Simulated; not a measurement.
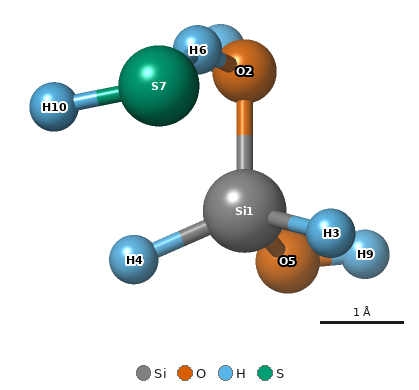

*The starting structure (ball-and-stick view, seen at a tilt; atoms are numbered from 1 in the order of the input).*

Bond lengths as drawn: H–O 0.96 to 1.20 Å, H–S 1.35 to 1.55 Å, H–Si 1.47 to 1.48 Å and O–Si 1.66 to 1.74 Å.

## Run report: SiH6SO2, geometry relaxation (part 1 of 3)

System: SiH6SO2.
Method: RKS PBE0-D4/def2-TZVP.

The geometry is a transition state displaced along its imaginary mode. The reaction was set up to form Si1–S7 and O2–H6 and to break Si1–O2 and H6–S7 (atoms counted from 1 in the order of the input); sticks are drawn by distance alone. Figures and captions count atoms from 1; the log counts them from 0 in places.

Output
```
Functional definition: PBE0
  name "PBE0"
  cite "Adamo & Barone, J. Chem. Phys. 110, 6158 (1999) doi:10.1063/1.478522"
  cite "Perdew, Burke & Ernzerhof, Phys. Rev. Lett. 77, 3865 (1996) doi:10.1103/PhysRevLett.77.3865"
  parent pbe
  parameter a = 0.25
  parameter kappa = 0.804
  parameter beta = 0.06672455060314922
  exchange = (1 - a)*pbe_x(kappa = kappa, mu = beta*pi^2/3) + a*exact_x
  correlation = pbe_c(beta = beta)
1105 factors; their error is unknown
mean field evaluation 1: about -22890.0436 eV, gradient 6.7e1 eV
mean field evaluation 2: about -22880.0377 eV, gradient 1.0e2 eV
mean field evaluation 4: about -22897.0597 eV, gradient 3.3e0 eV
mean field evaluation 8: about -22897.0824 eV, gradient 6.0e-2 eV
mean field evaluation 16: about -22897.1465 eV, gradient 3.5e-5 eV
mean field -22897.14654294 eV, -841.4546152098 hartree, gradient 3.5e-5 eV, S^2 0.000000; 0 other end points of the search recorded, 0 dependent functions left out
the calculation of the forces begins
reference -22897.14657206 eV, -841.4546162797 hartree; 26, 26 occupied and 146, 146 virtual orbitals, 1105 factors
relax step   1: F+E_penalty+E_count = -22897.31442343 eV  Δ(F+E_penalty+E_count) = +0.000e0 eV  max|allowed force component| = 1.432e0 eV/Å  Δτ_max = 0.0000 Å  (27 SCF iters, accepted)
these checks for a lower state are left out or cut short: starts, cluster_reference, orbital_swaps, neighbouring_geometries, increment
1105 factors; their error is unknown
mean field -22897.27407411 eV, -841.4593018937 hartree, gradient 2.3e-5 eV, S^2 0.000000; 0 other end points of the search recorded, 0 dependent functions left out
[... from here on the field's lines of each further geometry are left out, up to the last ...]
relax step   2: F+E_penalty+E_count = -22897.43935087 eV  Δ(F+E_penalty+E_count) = -1.249e-1 eV  max|allowed force component| = 1.365e0 eV/Å  Δτ_max = 0.1311 Å  (30 SCF iters, accepted)
relax step   3: F+E_penalty+E_count = -22897.67659723 eV  Δ(F+E_penalty+E_count) = -2.372e-1 eV  max|allowed force component| = 1.961e0 eV/Å  Δτ_max = 0.1948 Å  (36 SCF iters, accepted)
relax step   4: F+E_penalty+E_count = -22897.98431348 eV  Δ(F+E_penalty+E_count) = -3.077e-1 eV  max|allowed force component| = 2.047e0 eV/Å  Δτ_max = 0.1998 Å  (30 SCF iters, accepted)
relax step   5: F+E_penalty+E_count = -22898.29847863 eV  Δ(F+E_penalty+E_count) = -3.142e-1 eV  max|allowed force component| = 3.360e-1 eV/Å  Δτ_max = 0.2000 Å  (31 SCF iters, accepted)
relax step   6: F+E_penalty+E_count = -22898.35303080 eV  Δ(F+E_penalty+E_count) = -5.455e-2 eV  max|allowed force component| = 3.456e-1 eV/Å  Δτ_max = 0.2000 Å  (30 SCF iters, accepted)
relax step   7: F+E_penalty+E_count = -22898.34980611 eV  Δ(F+E_penalty+E_count) = +3.225e-3 eV  max|allowed force component| = 5.426e-1 eV/Å  Δτ_max = 0.1850 Å  (36 SCF iters, rejected (line search))
relax step   8: F+E_penalty+E_count = -22898.37313518 eV  Δ(F+E_penalty+E_count) = -2.010e-2 eV  max|allowed force component| = 1.548e-1 eV/Å  Δτ_max = 0.0896 Å  (30 SCF iters, accepted)
relax step   9: F+E_penalty+E_count = -22898.36878197 eV  Δ(F+E_penalty+E_count) = +4.353e-3 eV  max|allowed force component| = 6.908e-1 eV/Å  Δτ_max = 0.1000 Å  (30 SCF iters, rejected (line search))
relax step  10: F+E_penalty+E_count = -22898.37724617 eV  Δ(F+E_penalty+E_count) = -4.111e-3 eV  max|allowed force component| = 6.090e-2 eV/Å  Δτ_max = 0.0499 Å  (30 SCF iters, accepted)
relax step  11: F+E_penalty+E_count = -22898.37851567 eV  Δ(F+E_penalty+E_count) = -1.269e-3 eV  max|allowed force component| = 1.837e-1 eV/Å  Δτ_max = 0.0488 Å  (30 SCF iters, accepted)
relax step  12: F+E_penalty+E_count = -22898.37934035 eV  Δ(F+E_penalty+E_count) = -8.247e-4 eV  max|allowed force component| = 5.430e-2 eV/Å  Δτ_max = 0.0241 Å  (31 SCF iters, accepted)
relax step  13: F+E_penalty+E_count = -22898.37957662 eV  Δ(F+E_penalty+E_count) = -2.363e-4 eV  max|allowed force component| = 5.388e-2 eV/Å  Δτ_max = 0.0175 Å  (32 SCF iters, accepted)
relax step  14: F+E_penalty+E_count = -22898.37985941 eV  Δ(F+E_penalty+E_count) = -2.828e-4 eV  max|allowed force component| = 1.502e-2 eV/Å  Δτ_max = 0.0300 Å  (31 SCF iters, accepted)
relax step  15: F+E_penalty+E_count = -22898.38011929 eV  Δ(F+E_penalty+E_count) = -2.599e-4 eV  max|allowed force component| = 4.599e-2 eV/Å  Δτ_max = 0.0825 Å  (30 SCF iters, accepted)
relax step  16: F+E_penalty+E_count = -22898.38028110 eV  Δ(F+E_penalty+E_count) = -1.618e-4 eV  max|allowed force component| = 6.261e-2 eV/Å  Δτ_max = 0.0434 Å  (31 SCF iters, accepted)
relax step  17: F+E_penalty+E_count = -22898.38048967 eV  Δ(F+E_penalty+E_count) = -2.086e-4 eV  max|allowed force component| = 6.564e-2 eV/Å  Δτ_max = 0.0493 Å  (31 SCF iters, accepted)
relax step  18: F+E_penalty+E_count = -22898.38067591 eV  Δ(F+E_penalty+E_count) = -1.862e-4 eV  max|allowed force component| = 5.801e-2 eV/Å  Δτ_max = 0.0454 Å  (31 SCF iters, accepted)
relax step  19: F+E_penalty+E_count = -22898.38086195 eV  Δ(F+E_penalty+E_count) = -1.860e-4 eV  max|allowed force component| = 5.468e-2 eV/Å  Δτ_max = 0.0357 Å  (31 SCF iters, accepted)
relax step  20: F+E_penalty+E_count = -22898.38119563 eV  Δ(F+E_penalty+E_count) = -3.337e-4 eV  max|allowed force component| = 5.347e-2 eV/Å  Δτ_max = 0.0849 Å  (30 SCF iters, accepted)
relax step  21: F+E_penalty+E_count = -22898.38134699 eV  Δ(F+E_penalty+E_count) = -1.514e-4 eV  max|allowed force component| = 5.383e-2 eV/Å  Δτ_max = 0.0343 Å  (31 SCF iters, accepted)
relax step  22: F+E_penalty+E_count = -22898.38157396 eV  Δ(F+E_penalty+E_count) = -2.270e-4 eV  max|allowed force component| = 6.011e-2 eV/Å  Δτ_max = 0.0440 Å  (31 SCF iters, accepted)
relax step  23: F+E_penalty+E_count = -22898.38183427 eV  Δ(F+E_penalty+E_count) = -2.603e-4 eV  max|allowed force component| = 7.068e-2 eV/Å  Δτ_max = 0.0457 Å  (31 SCF iters, accepted)
relax step  24: F+E_penalty+E_count = -22898.38195035 eV  Δ(F+E_penalty+E_count) = -1.161e-4 eV  max|allowed force component| = 1.065e-1 eV/Å  Δτ_max = 0.0703 Å  (30 SCF iters, accepted)
relax step  25: F+E_penalty+E_count = -22898.38249793 eV  Δ(F+E_penalty+E_count) = -5.476e-4 eV  max|allowed force component| = 7.863e-2 eV/Å  Δτ_max = 0.0217 Å  (31 SCF iters, accepted)
relax step  26: F+E_penalty+E_count = -22898.38319929 eV  Δ(F+E_penalty+E_count) = -7.014e-4 eV  max|allowed force component| = 6.559e-2 eV/Å  Δτ_max = 0.0460 Å  (30 SCF iters, accepted)
relax step  27: F+E_penalty+E_count = -22898.38358908 eV  Δ(F+E_penalty+E_count) = -3.898e-4 eV  max|allowed force component| = 1.346e-1 eV/Å  Δτ_max = 0.1034 Å  (30 SCF iters, accepted)
relax step  28: F+E_penalty+E_count = -22898.38440927 eV  Δ(F+E_penalty+E_count) = -8.202e-4 eV  max|allowed force component| = 6.712e-2 eV/Å  Δτ_max = 0.0150 Å  (31 SCF iters, accepted)
relax step  29: F+E_penalty+E_count = -22898.38510161 eV  Δ(F+E_penalty+E_count) = -6.923e-4 eV  max|allowed force component| = 1.714e-2 eV/Å  Δτ_max = 0.0340 Å  (31 SCF iters, accepted)
relax step  30: F+E_penalty+E_count = -22898.38564789 eV  Δ(F+E_penalty+E_count) = -5.463e-4 eV  max|allowed force component| = 1.395e-1 eV/Å  Δτ_max = 0.0899 Å  (30 SCF iters, accepted)
relax step  31: F+E_penalty+E_count = -22898.38653318 eV  Δ(F+E_penalty+E_count) = -8.853e-4 eV  max|allowed force component| = 9.180e-2 eV/Å  Δτ_max = 0.0325 Å  (31 SCF iters, accepted)
relax step  32: F+E_penalty+E_count = -22898.38801477 eV  Δ(F+E_penalty+E_count) = -1.482e-3 eV  max|allowed force component| = 7.896e-2 eV/Å  Δτ_max = 0.0934 Å  (30 SCF iters, accepted)
relax step  33: F+E_penalty+E_count = -22898.38714978 eV  Δ(F+E_penalty+E_count) = +8.650e-4 eV  max|allowed force component| = 2.637e-1 eV/Å  Δτ_max = 0.1219 Å  (30 SCF iters, rejected (line search))
relax step  34: F+E_penalty+E_count = -22898.38902105 eV  Δ(F+E_penalty+E_count) = -1.006e-3 eV  max|allowed force component| = 7.623e-2 eV/Å  Δτ_max = 0.0595 Å  (30 SCF iters, accepted)
relax step  35: F+E_penalty+E_count = -22898.38975972 eV  Δ(F+E_penalty+E_count) = -7.387e-4 eV  max|allowed force component| = 1.351e-1 eV/Å  Δτ_max = 0.0984 Å  (30 SCF iters, accepted)
relax step  36: F+E_penalty+E_count = -22898.39067575 eV  Δ(F+E_penalty+E_count) = -9.160e-4 eV  max|allowed force component| = 6.990e-2 eV/Å  Δτ_max = 0.0286 Å  (31 SCF iters, accepted)
relax step  37: F+E_penalty+E_count = -22898.39169887 eV  Δ(F+E_penalty+E_count) = -1.023e-3 eV  max|allowed force component| = 3.485e-2 eV/Å  Δτ_max = 0.0535 Å  (30 SCF iters, accepted)
relax step  38: F+E_penalty+E_count = -22898.38834002 eV  Δ(F+E_penalty+E_count) = +3.359e-3 eV  max|allowed force component| = 2.249e-1 eV/Å  Δτ_max = 0.1986 Å  (29 SCF iters, rejected (line search))
relax step  39: F+E_penalty+E_count = -22898.37516076 eV  Δ(F+E_penalty+E_count) = +1.654e-2 eV  max|allowed force component| = 4.541e-1 eV/Å  Δτ_max = 0.0631 Å  (29 SCF iters, rejected (line search))
relax step  40: F+E_penalty+E_count = -22898.39221816 eV  Δ(F+E_penalty+E_count) = -5.193e-4 eV  max|allowed force component| = 1.115e-2 eV/Å  Δτ_max = 0.0307 Å  (31 SCF iters, accepted)
relax step  41: F+E_penalty+E_count = -22898.39335811 eV  Δ(F+E_penalty+E_count) = -1.140e-3 eV  max|allowed force component| = 5.612e-2 eV/Å  Δτ_max = 0.0981 Å  (30 SCF iters, accepted)
relax step  42: F+E_penalty+E_count = -22898.39222372 eV  Δ(F+E_penalty+E_count) = +1.134e-3 eV  max|allowed force component| = 1.822e-1 eV/Å  Δτ_max = 0.1211 Å  (30 SCF iters, rejected (line search))
relax step  43: F+E_penalty+E_count = -22898.39423493 eV  Δ(F+E_penalty+E_count) = -8.768e-4 eV  max|allowed force component| = 4.965e-2 eV/Å  Δτ_max = 0.0587 Å  (30 SCF iters, accepted)
relax step  44: F+E_penalty+E_count = -22898.39508020 eV  Δ(F+E_penalty+E_count) = -8.453e-4 eV  max|allowed force component| = 5.274e-2 eV/Å  Δτ_max = 0.0733 Å  (29 SCF iters, accepted)
relax step  45: F+E_penalty+E_count = -22898.39518925 eV  Δ(F+E_penalty+E_count) = -1.090e-4 eV  max|allowed force component| = 1.233e-1 eV/Å  Δτ_max = 0.1047 Å  (29 SCF iters, accepted)
relax step  46: F+E_penalty+E_count = -22898.39645472 eV  Δ(F+E_penalty+E_count) = -1.265e-3 eV  max|allowed force component| = 6.681e-2 eV/Å  Δτ_max = 0.0077 Å  (32 SCF iters, accepted)
relax step  47: F+E_penalty+E_count = -22898.39745429 eV  Δ(F+E_penalty+E_count) = -9.996e-4 eV  max|allowed force component| = 3.610e-2 eV/Å  Δτ_max = 0.0524 Å  (30 SCF iters, accepted)
relax step  48: F+E_penalty+E_count = -22898.39880447 eV  Δ(F+E_penalty+E_count) = -1.350e-3 eV  max|allowed force component| = 1.329e-1 eV/Å  Δτ_max = 0.1572 Å  (28 SCF iters, accepted)
relax step  49: F+E_penalty+E_count = -22898.39988628 eV  Δ(F+E_penalty+E_count) = -1.082e-3 eV  max|allowed force component| = 1.364e-1 eV/Å  Δτ_max = 0.0918 Å  (29 SCF iters, accepted)
relax step  50: F+E_penalty+E_count = -22898.40144688 eV  Δ(F+E_penalty+E_count) = -1.561e-3 eV  max|allowed force component| = 1.219e-1 eV/Å  Δτ_max = 0.0856 Å  (30 SCF iters, accepted)
relax step  51: F+E_penalty+E_count = -22898.40213077 eV  Δ(F+E_penalty+E_count) = -6.839e-4 eV  max|allowed force component| = 2.379e-1 eV/Å  Δτ_max = 0.1904 Å  (29 SCF iters, accepted)
relax step  52: F+E_penalty+E_count = -22898.40662733 eV  Δ(F+E_penalty+E_count) = -4.497e-3 eV  max|allowed force component| = 1.651e-1 eV/Å  Δτ_max = 0.0373 Å  (31 SCF iters, accepted)
relax step  53: F+E_penalty+E_count = -22898.41093612 eV  Δ(F+E_penalty+E_count) = -4.309e-3 eV  max|allowed force component| = 2.208e-2 eV/Å  Δτ_max = 0.0871 Å  (30 SCF iters, accepted)
relax step  54: F+E_penalty+E_count = -22898.41760269 eV  Δ(F+E_penalty+E_count) = -6.667e-3 eV  max|allowed force component| = 1.202e-1 eV/Å  Δτ_max = 0.1965 Å  (29 SCF iters, accepted)
relax step  55: F+E_penalty+E_count = -22898.42617992 eV  Δ(F+E_penalty+E_count) = -8.577e-3 eV  max|allowed force component| = 1.900e-1 eV/Å  Δτ_max = 0.1974 Å  (30 SCF iters, accepted)
relax step  56: F+E_penalty+E_count = -22898.44143862 eV  Δ(F+E_penalty+E_count) = -1.526e-2 eV  max|allowed force component| = 2.381e-1 eV/Å  Δτ_max = 0.1950 Å  (29 SCF iters, accepted)
relax step  57: F+E_penalty+E_count = -22898.46641190 eV  Δ(F+E_penalty+E_count) = -2.497e-2 eV  max|allowed force component| = 2.066e-1 eV/Å  Δτ_max = 0.1943 Å  (30 SCF iters, accepted)
relax step  58: F+E_penalty+E_count = -22898.49091174 eV  Δ(F+E_penalty+E_count) = -2.450e-2 eV  max|allowed force component| = 1.432e-1 eV/Å  Δτ_max = 0.1946 Å  (30 SCF iters, accepted)
relax step  59: F+E_penalty+E_count = -22898.50236384 eV  Δ(F+E_penalty+E_count) = -1.145e-2 eV  max|allowed force component| = 2.661e-1 eV/Å  Δτ_max = 0.1948 Å  (28 SCF iters, accepted)
relax step  60: F+E_penalty+E_count = -22898.50295942 eV  Δ(F+E_penalty+E_count) = -5.956e-4 eV  max|allowed force component| = 3.577e-1 eV/Å  Δτ_max = 0.1251 Å  (30 SCF iters, accepted)
relax step  61: F+E_penalty+E_count = -22898.50854082 eV  Δ(F+E_penalty+E_count) = -5.581e-3 eV  max|allowed force component| = 3.256e-1 eV/Å  Δτ_max = 0.0742 Å  (31 SCF iters, accepted)
relax step  62: F+E_penalty+E_count = -22898.51200147 eV  Δ(F+E_penalty+E_count) = -3.461e-3 eV  max|allowed force component| = 8.818e-2 eV/Å  Δτ_max = 0.0766 Å  (30 SCF iters, accepted)
relax step  63: F+E_penalty+E_count = -22898.51275518 eV  Δ(F+E_penalty+E_count) = -7.537e-4 eV  max|allowed force component| = 4.652e-2 eV/Å  Δτ_max = 0.0377 Å  (31 SCF iters, accepted)
relax step  64: F+E_penalty+E_count = -22898.51303178 eV  Δ(F+E_penalty+E_count) = -2.766e-4 eV  max|allowed force component| = 2.825e-2 eV/Å  Δτ_max = 0.0149 Å  (32 SCF iters, accepted)
relax step  65: F+E_penalty+E_count = -22898.51309969 eV  Δ(F+E_penalty+E_count) = -6.791e-5 eV  max|allowed force component| = 1.039e-2 eV/Å  Δτ_max = 0.0077 Å  (32 SCF iters, accepted)
the calculation of the forces begins
reference -22898.35559448 eV, -841.4990470343 hartree; 26, 26 occupied and 146, 146 virtual orbitals, 1105 factors
relax step  66: F+E_penalty+E_count = -22898.51311333 eV  Δ(F+E_penalty+E_count) = -1.364e-5 eV  max|allowed force component| = 3.005e-3 eV/Å  Δτ_max = 0.0045 Å  (24 SCF iters, accepted)
1105 factors; their error is unknown
mean field evaluation 480: about -22898.2921 eV, gradient 6.9e-1 eV
```

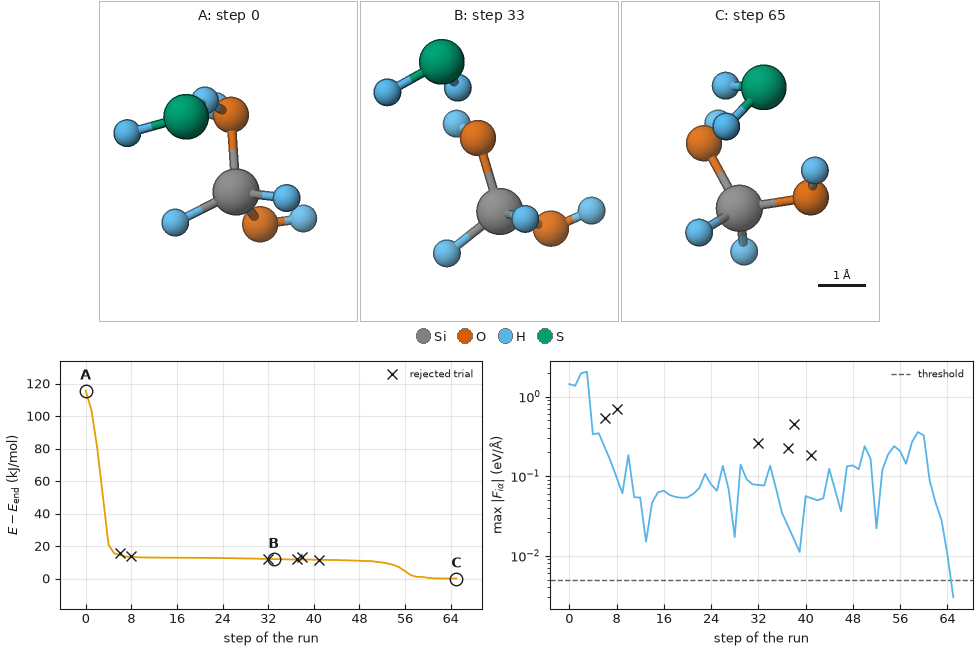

*Frames of the relaxation (ball-and-stick view, seen at a tilt) above the curves, on which the letters mark them (the first geometry is step 0 here and step 1 in the log).*

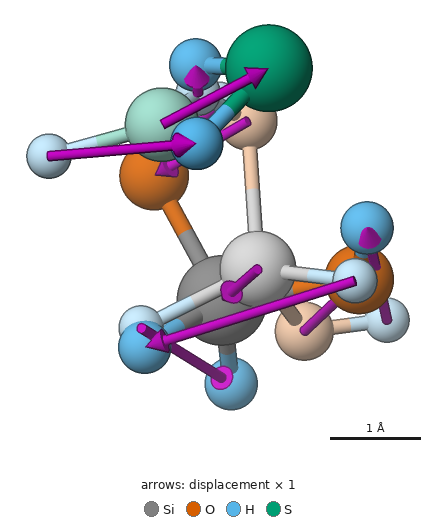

*Start (faint) and end (solid) with the displacements as pink arrows, at true length (ball-and-stick view, seen at a tilt). The two geometries are laid on each other by the best rigid fit.*

Over 65 geometry steps the energy falls by 115.7 kJ/mol. The largest force component goes from 1.4 to 0.003 eV/Å. The line search rejected the trial steps at points 6, 8, 32, 37, 38, 41 (counted from 0) and went back. H3 moves most after the best rigid fit: 2.55 Å. By element the largest moves are H 2.55 Å, O 1.45 Å, S 1.35 Å, Si 0.91 Å. Among the contacts that change: O2–H6 1.199 → 2.474 Å, H6–S7 1.546 → 1.346 Å, Si1–O2 1.735 → 1.652 Å, Si1–O5 1.657 → 1.635 Å. Among the angles that change: O2–Si1–O5 100.3° → 113.1°, H3–Si1–H4 122.8° → 112.6°, O2–Si1–H3 108.9° → 103.1°. (Atoms are counted from 1 in the order of the input.)

```
mean field -22898.35556457 eV, -841.4990459353 hartree, gradient 1.8e-5 eV, S^2 0.000000; 1 other end points of the search recorded, 0 dependent functions left out
the calculation of the forces begins
reference -22898.35559448 eV, -841.4990470343 hartree; 26, 26 occupied and 146, 146 virtual orbitals, 1105 factors
Total energy: -22898.51314323 eV, -841.5048368442 hartree
Atom 0 at    -1.243699     0.006606     0.180095 Å, force     0.000101    -0.003005    -0.002465 eV/Å
Atom 1 at    -0.534892    -1.457323    -0.108228 Å, force     0.000565     0.001099    -0.001261 eV/Å
Atom 2 at    -1.249833     0.646107    -1.157413 Å, force    -0.000900     0.000341    -0.000712 eV/Å
Atom 3 at    -2.606164    -0.162973     0.735454 Å, force    -0.001391     0.000704     0.000797 eV/Å
Atom 4 at    -0.438723     0.902782     1.284965 Å, force     0.001349     0.002240     0.002603 eV/Å
Atom 5 at     1.723986    -0.578004    -0.604600 Å, force     0.000565     0.000160     0.000078 eV/Å
Atom 6 at     2.467575     0.529758    -0.427689 Å, force    -0.001326    -0.000917     0.001018 eV/Å
Atom 7 at    -0.573187    -2.106282     0.596530 Å, force     0.000614    -0.000417     0.000641 eV/Å
Atom 8 at     0.471480     1.119029     1.042740 Å, force     0.000636    -0.000295    -0.000654 eV/Å
Atom 9 at     1.983459     1.100399    -1.541857 Å, force    -0.000213     0.000089    -0.000045 eV/Å
Dipole moment:     0.071741    -0.184400    -0.098043 e Å
```

Trajectory as extended XYZ (Å, eV, eV/Å), 46 of the 66 frames kept, from step=1 to step=66
```
10
Properties=species:S:1:pos:R:3:forces:R:3 step=1 energy=-22897.31442
Si   -0.5546    0.4089    0.0870   -0.4554   0.0441   0.2236
O     0.7222   -0.5821    0.7187   -0.7750  -0.5185   1.4320
H    -0.1435    1.8270    0.1659   -0.0146  -0.1238  -0.0383
H    -1.2191   -0.1656   -1.0967    0.0632   0.0741   0.0498
O    -1.7201    0.1589    1.2385   -0.0060   0.1291   0.1639
H     1.3691   -0.4624   -0.2834    0.9116  -0.0407  -1.1478
S     1.6184    0.2764   -1.6185    0.2942   0.1640  -0.5786
H     0.4840   -1.4310    1.1229   -0.0050   0.3123  -0.0837
H    -1.6057    0.6227    2.0730   -0.0652  -0.0732  -0.1207
H     1.0493   -0.6528   -2.4074    0.0522   0.0326   0.0997
```

Cost: the PBE0-D4/def2-TZVP run behind this (10 atoms in its input) took 2.5 min (wall time) on 4 threads of Arm Neoverse V1. The command was `dft run in.yaml --threads 4 --pin off --events-out ev --progress --plain --max-ram 9574MiB`. The host was shared with other jobs. The program was a development build.
